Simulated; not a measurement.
# The hydrogen on a lattice site H_C in SiC (P6_3mc) at charge 0, part 2 of 2

One charge state (0) of a hydrogen on a lattice site in SiC (P6_3mc), run in a cell of 108 host atoms with 1 C taken out and 1 H put in.

Plane-wave PAW DFT, r2SCAN; relaxation and single points of a defect supercell.

So far: The starting structure; Geometry, r2SCAN.

## Step 3: Levels and charges at this geometry

Level of this step: plane-wave PAW DFT, r2SCAN; single point of a neutral defect supercell on the structure relaxed with r2SCAN; PAW set soft_1.

Defect states can disperse in a cell of this size, so the energy is taken again at a 2×2×2 shifted mesh, on the relaxed structure. This run also reports how far each state near the gap is spread, and the spin density at the nuclei.

The sampling is now a 2×2×2 shifted mesh.

Contents of q0_M1.point/input.yaml:

```yaml
crystal:
  checkpoint: "../q0_M1.relax.run"
  host: checkpoint
basis:
  ecutwfc: 500
  xc_grid: 2
hamiltonian:
  xc: r2scan
  pseudopotentials: { kind: paw, paw: { folder: soft_1 } }
kpoints:
  mp_grid: { grid: [2, 2, 2], shift: [0.5, 0.5, 0.5] }
magnetization:
  spin_polarized: true
  initial_magnetization: 1
  spin_locking: { lock_magnetization: hard }
scf:
  occupations: { method: fermi_dirac, width: 0.01 }
  max_iter: 100
output:
  forces: true
  eigenvalues: true
  charged_corrections:
    epsilon: [7.09, 7.09, 7.35]
    static_epsilon: [10.43, 10.43, 10.95]
    defect_position: [0.555556, 0.444444, 0.541528]
  eigenstates: { localisation: true }
  populations: true
  efg: {}
checkpoint:
  read: "../q0_M1.relax.run"
  write: "../q0_M1.point.run"
  compress: false
  write_wavefunctions: false
  write_every: 100000
```

Run with:

```console
$ dft run input.yaml --threads 4 --pin off --max-ram 15073MiB --backend cpu --events-out ev --progress --plain --runs-dir out
```

Numbers of over 12 decimals in the logs are rounded to 6 here.

Log:

```text
[...]
crystal.checkpoint: the structure is that of <dir>, a `relax` run, at its step 14: its result, under r2scan at a charge of 0 e; 108 atoms read, 0 with a starting moment; crystal.structure_sha256 for this input is
[...]
Crystal: 108 atoms, lattice volume = 1116.095 Å³
Basis set: ecut = 500 eV, 28399 PW (Γ), exchange–correlation on 144×144×240 points (8 copies of the dense FFT grid, shifted against one another)
Bands: 323, of which v1, the nominal top of the filled ones, is band 215 counted from 1 (214 counted from 0)
Symmetry: 1 space group operations
[...]
k-points: 4 of 8 (time reversal used)
[...]
Stability of the state it starts from, as read at its close in the collinear treatment: not read, because the mixer in use, unlike msr1, does not test its closes by its own steps (another_mixer); its run was given moments
Starting moments: Σ|m| = 1 μB on 108 of 108 sites; this step starts from the density that it was given
[...]
SCF iter  11: F=-47891.238393 eV  HF=-47891.238393 eV  |F-HF|=1.38e-9  |Δ(HF+E_count)|=   5.59e-9  Δρ=4.20e-7 (↑4.18e-7 ↓4.20e-7)  dr2=5.45e-9  dr2_τ=2.53e-11  dr2_m=9.35e-11  M=1.000 μB ∫|m|=1.162 μB  ethr=4.02e-12  ⟨swp⟩=3.0  Hψ=5880  notcnv=0
SCF 1 converged in 11 iterations: F = -47891.238393 eV  dr2 = 5.45e-9
[...]
this state was not tested for a lower state beside it, because the mixer in use, unlike msr1, does not test its closes by its own steps (another_mixer; see scf.mixing.algorithm and scf.lower_state_search)
SCF converged after 11 iterations
Magnetization: 1.0000 μB (215.0000 up, 214.0000 down)
Absolute magnetization: 1.1656 μB (∫|ρ↑−ρ↓|, with the PAW one-centre terms)
[...]
Per-site moments (μB) at R_I (Å): [(-2.5694610258861655e-5, 0.776919), (0.000967168, 0.773069), (0.000337429, 0.775078), [... 105 left out ...]
Free energy (F): -47891.238393 eV
[...]
Internal energy: -47891.238393 eV  (E = F + TS)
E sigma→0 (E₀):  -47891.238393 eV
Fermi energy:    11.355921 (↑ 11.507457, ↓ 10.605945) eV
[...]
--- Forces (eV/Å), atoms counted from 1 ---
  atom   1  Si     0.04445414    -0.02495333     0.03609219
  atom   2  Si    -0.06309096     0.03743313     0.00965732
  [... 8 atoms left out ...]
  atom  11  C     -0.02308981    -0.15985347     0.06106333
  [... 35 atoms left out ...]
  atom  47  C     -0.04046051     0.04876466    -0.00892810
  [... 3 atoms left out ...]
  atom  51  Si    -0.02056025    -0.00092140     0.05600681
  [... 1 atom left out ...]
  atom  53  Si     0.00126274     0.12730791    -0.05445776
  [... 3 atoms left out ...]
  atom  57  C     -0.03420179     0.02159972    -0.07288651
  [... 1 atom left out ...]
  atom  59  H      0.01703796    -0.01230471    -0.01032286
  [... 29 atoms left out ...]
  atom  89  Si     0.00745520    -0.02032172    -0.03806657
  [... 2 atoms left out ...]
  atom  92  C      0.03714579    -0.03053611    -0.02274015
  [... 8 atoms left out ...]
  atom 101  Si    -0.10433681    -0.06011756    -0.06719712
  [... 5 atoms left out ...]
  atom 107  C      0.12967958     0.10005696     0.05316457
  [... 1 atom left out ...]
  max |Σ_I F_I| component: 5.60e-2 eV/Å
--- PAW observables at the nuclei: V_zz in 10²¹ V/m², potentials from the cell's mean, atoms counted from 1 ---
  [... 20 lines on atoms farther from the defect left out ...]
  atom  11  C  V_zz =    -0.344224   η = 0.6955   by run symmetry: allowed
            electrostatic potential = -418.320662 V   contact ρ = 865.591036 e/Å³   contact ρ_s (e/Å³): all electrons +0.245058, valence +0.276846
  [... 70 lines on atoms farther from the defect left out ...]
  atom  47  C  V_zz =    -0.231329   η = 0.4853   by run symmetry: allowed
[...]
atom  51  Si V_zz =    -2.066095   η = 0.5743   by run symmetry: allowed
[...]
atom  53  Si V_zz =    +1.927863   η = 0.2576   by run symmetry: allowed
[...]
atom  57  C  V_zz =    +1.280192   η = 0.2001   by run symmetry: allowed
[...]
atom  59  H  V_zz =    +1.278447   η = 0.0143   by run symmetry: allowed
[...]
atom  89  Si V_zz =    -2.294052   η = 0.5506   by run symmetry: allowed
[...]
atom  92  C  V_zz =    +1.434881   η = 0.1252   by run symmetry: allowed
[...]
atom 101  Si V_zz =    +1.920750   η = 0.2530   by run symmetry: allowed
[...]
atom 107  C  V_zz =    -0.339373   η = 0.6971   by run symmetry: allowed
[...]
--- Band table (eV; the first three rows and the last of 8) ---
[...]
[... further k-points left out ...]
--- Löwdin populations: 108 sites ---
  site symbol       q [e]    m [muB]
     0     Si      2.9326    -0.0000
     1     Si      2.9296     0.0036
  [... 8 atoms left out ...]
    10      C      4.9625     0.0454
  [... 35 atoms left out ...]
    46      C      4.9664     0.0209
  [... 3 atoms left out ...]
    50     Si      3.2700     0.0212
  [... 1 atom left out ...]
    52     Si      3.1585     0.3365
  [... 3 atoms left out ...]
    56      C      4.9230    -0.0012
  [... 1 atom left out ...]
    58      H      1.1245    -0.0342
  [... 29 atoms left out ...]
    88     Si      3.2753     0.0246
  [... 2 atoms left out ...]
    91      C      4.9291    -0.0023
  [... 8 atoms left out ...]
   100     Si      3.1609     0.3426
  [... 5 atoms left out ...]
   106      C      4.9625     0.0456
  [... 1 atom left out ...]
  spilling = 0.010257 (of n_electrons = 429.000000)
```

The job ended after 7.6 min (4 threads of Arm Neoverse V2, shared host; peak memory 9.1 GiB).

The column dr2 measures how far the density is from self-consistency, as an energy; F and HF (Harris–Foulkes) agree once it is small.

Under r2SCAN at a 2×2×2 shifted mesh the largest force component on this structure is 0.16 eV/Å, so it isn't at rest in these settings.

States next to the filling edge at the first k-point, on the run's own zero (eigenstates.tsv). The participation number counts the atoms that a state is spread over, of 108; bands count from 0.

| spin | band | energy (eV) | occupation | participation | largest share on | share |
| --- | --- | --- | --- | --- | --- | --- |
| down | 208 | 8.639 | 1.00 | 70.9 | C68 | 0.03 |
| down | 209 | 8.737 | 1.00 | 72.7 | C8 | 0.03 |
| down | 210 | 8.821 | 1.00 | 71.7 | C31 | 0.03 |
| down | 211 | 8.890 | 1.00 | 68.6 | C81 | 0.03 |
| down | 212 | 9.030 | 1.00 | 76.6 | C108 | 0.02 |
| down | 213 | 9.682 | 1.00 | 14.8 | Si51 | 0.15 |
| down | 214 | 11.530 | 0.00 | 13.3 | Si101 | 0.15 |
| down | 215 | 12.067 | 0.00 | 39.6 | Si89 | 0.09 |
| down | 216 | 12.209 | 0.00 | 91.0 | Si52 | 0.02 |
| down | 217 | 12.325 | 0.00 | 65.2 | Si89 | 0.06 |
| down | 218 | 12.532 | 0.00 | 82.6 | Si75 | 0.02 |
| up | 209 | 8.727 | 1.00 | 72.7 | C8 | 0.03 |
| up | 210 | 8.812 | 1.00 | 72.3 | C31 | 0.03 |
| up | 211 | 8.885 | 1.00 | 68.0 | C81 | 0.03 |
| up | 212 | 9.023 | 1.00 | 76.2 | C12 | 0.02 |
| up | 213 | 9.619 | 1.00 | 15.9 | Si89 | 0.14 |
| up | 214 | 10.508 | 1.00 | 12.2 | Si101 | 0.16 |
| up | 215 | 11.952 | 0.00 | 23.8 | Si89 | 0.12 |
| up | 216 | 12.194 | 0.00 | 96.0 | Si52 | 0.02 |
| up | 217 | 12.268 | 0.00 | 83.7 | Si89 | 0.04 |
| up | 218 | 12.493 | 0.00 | 89.1 | Si51 | 0.03 |
| up | 219 | 12.547 | 0.00 | 85.3 | Si51 | 0.04 |

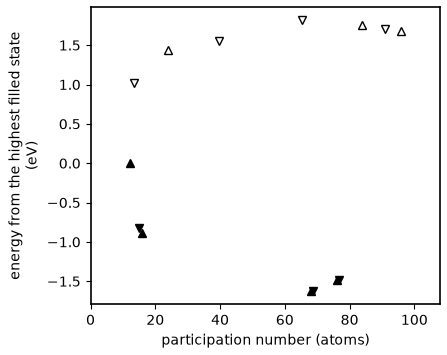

States next to the filling edge at the first k-point: energy against spread. Filled marks are occupied, open marks empty; triangles up and down are the spins.

Under r2SCAN at the first k-point of a 2×2×2 shifted mesh, the highest filled state is spin up, spread over 12 of 108 atoms, and the lowest empty one, 1.02 eV above it, is spin down, spread over 13 of 108 atoms.

Valence electrons by atom (Löwdin), nearest atoms first, with the excess over far atoms of the same element, which can also hold differences between inequivalent host sites (the log counts sites from 0):

| atom | distance from the centre (Å) | electrons | excess |
| --- | --- | --- | --- |
| H59 | 0.94 | 1.125 | - |
| Si89 | 1.77 | 3.275 | 0.332 |
| Si51 | 1.82 | 3.270 | 0.326 |
| Si53 | 2.01 | 3.158 | 0.215 |
| Si101 | 2.01 | 3.161 | 0.217 |
| C57 | 2.93 | 4.923 | -0.052 |
| C92 | 2.94 | 4.929 | -0.046 |
| C11 | 3.07 | 4.963 | -0.013 |

The largest moments in the atoms' spheres: Si101 0.05, Si53 0.04, C107 0.04, C11 0.04, C47 0.01, H59 0.01 μB.

Isotropic hyperfine couplings from the contact spin densities (Fermi contact term with core polarisation, no dipolar part), the largest:

```
 atom  isotope  distance from the centre (Å)  contact spin density (e/Å³)  A (MHz)
Si101     29Si                          2.01                         2.31   -303.9
 Si53     29Si                          2.01                         2.25   -296.8
  H59       1H                          0.94                       -0.114    -75.4
  Si5     29Si                          4.74                        0.391    -51.5
 C107      13C                          3.08                        0.248     41.3
  C11      13C                          3.07                        0.245     40.8
 Si77     29Si                          4.72                        0.137    -18.0
 Si17     29Si                          4.72                        0.133    -17.5
  C47      13C                          3.09                       0.0743     12.4
  C71      13C                          3.12                       0.0740     12.3
```

From the caveats of place-levels on the r2SCAN run of this state at a 2×2×2 shifted mesh, each cut to its opening words:

- charge 0 (1 μB): its sublattices stand up to 0.0367 Å off the host's, which by the two runs' forces adds about +0.02 eV to its energy against the host's, and moves the band [...]
- charge 0 (1 μB): flagged: stability check not made

## Step 4: What came out

```json
{"charge": "0", "total moment": "1.00 μB, locked in the input", "energy gained in the first finished relaxation of this state as set up": "4.42 eV, from the randomly displaced start", "largest displacement from the ideal sites": "0.94 Å", "neighbours of H59": "Si 1.63, Si 1.64, Si 2.48, Si 2.55, C 2.55, C 2.55, C 2.56, C 2.56 Å", "move of H59 off its site": "0.94 Å", "highest filled state at the first k-point": "spin up, spread over 12 of 108 atoms", "lowest empty state at the first k-point": "1.02 eV above it, spin down, spread over 13 of 108 atoms"}
```

At charge 0 the cell relaxes by 4.42 eV from its start (a figure that depends in part on that start) in its first finished relaxation; after the last one (r2SCAN) atoms stand up to 0.94 Å from the ideal sites; at the first k-point the highest filled state is spread over 12 of 108 atoms and the lowest empty one lies 1.02 eV above it. place-levels (r2SCAN) holds charge 0 at 1 μB, and puts (+1/0) at 1.52 eV and (0/−1) at 2.22 eV above the valence top, with a gap of 2.37 eV. The energy fell by 4.423 eV from the randomly displaced start; against the sites as typed, H59 ends farthest off, by 0.94 Å, once the mean shift is taken out. H59 ends 0.94 Å from where it was put, so the defect's name tells the start alone. Keep in mind: r2SCAN makes the gap too small and tends to spread out bound carriers; force components of up to 0.16 eV/Å remain in a run at the final settings.

[Logs are printed without paths, hosts, clocks, repeated set-up lines and the standing remarks that a program may print on its own settings, such as how far it seeks lower states.]

[Hosts, paths, dates, database ids (printed as entryN), source tags and the programs' standing remarks are cut or masked in the printed files.]

[A defect's name tells the site on which it was built; relaxed atoms can leave that site.]

[For some hosts the program warned that the k-mesh of the response run may be too coarse for force constants and the static dielectric constant; such warnings are not shown here.]
